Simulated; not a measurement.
# Electron–phonon coupling of AlRu on finer and finer meshes

AlRu (space group Pm3̄m, No. 221); a = 3.004 Å. Computed with PBE. λ is the coupling constant of electrons and phonons, and the mesh of the coupling is the one on which the scattering of electrons was summed.

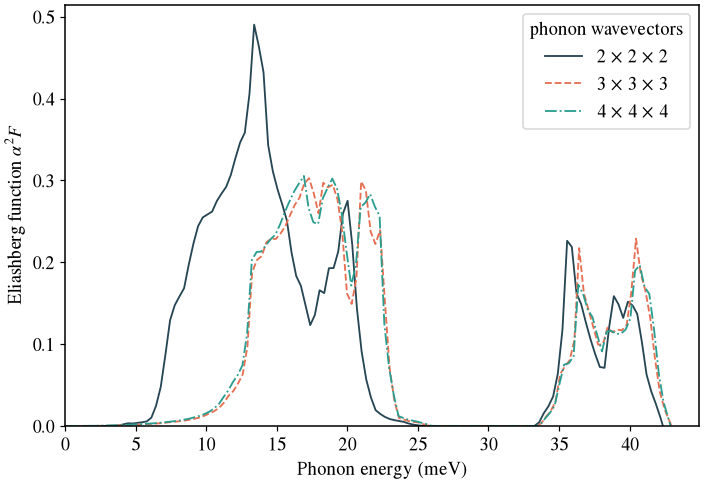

| phonon wavevectors | k-points | mesh of the coupling | λ | resistivity at 300 K (μΩ cm) |
| --- | --- | --- | --- | --- |
| 2 × 2 × 2 | 8 × 8 × 8 | 12 × 12 × 12 | 0.600 | 12.5 |
| 3 × 3 × 3 | 9 × 9 × 9 | 16 × 16 × 16 | 0.351 | 7.25 |
| 4 × 4 × 4 | 16 × 16 × 16 | 24 × 24 × 24 | 0.363 | 7.32 |

From the coarsest to the finest set of meshes λ goes from 0.600 to 0.363; the last step changes it by 3.4 %. The meshes of electrons and phonons grow together, so the change belongs to both. How far the last value still is from that of endlessly fine meshes can't be read off these runs.

Measured cost of the runs behind these results (DFPT phonons and electron-phonon coupling, PBE, AlRu, 2 atoms, cutoff 420 eV), all on 1 × NVIDIA GB200 (shared by up to 2 runs) with 16 threads of Arm Neoverse V2, shared host:

| k-mesh | q-mesh | dense mesh | wall time |
| --- | --- | --- | --- |
| 8×8×8 | 2×2×2 | 12×12×12 | 11 s |
| 9×9×9 | 3×3×3 | 16×16×16 | 21 s |
| 16×16×16 | 4×4×4 | 24×24×24 | 50 s |
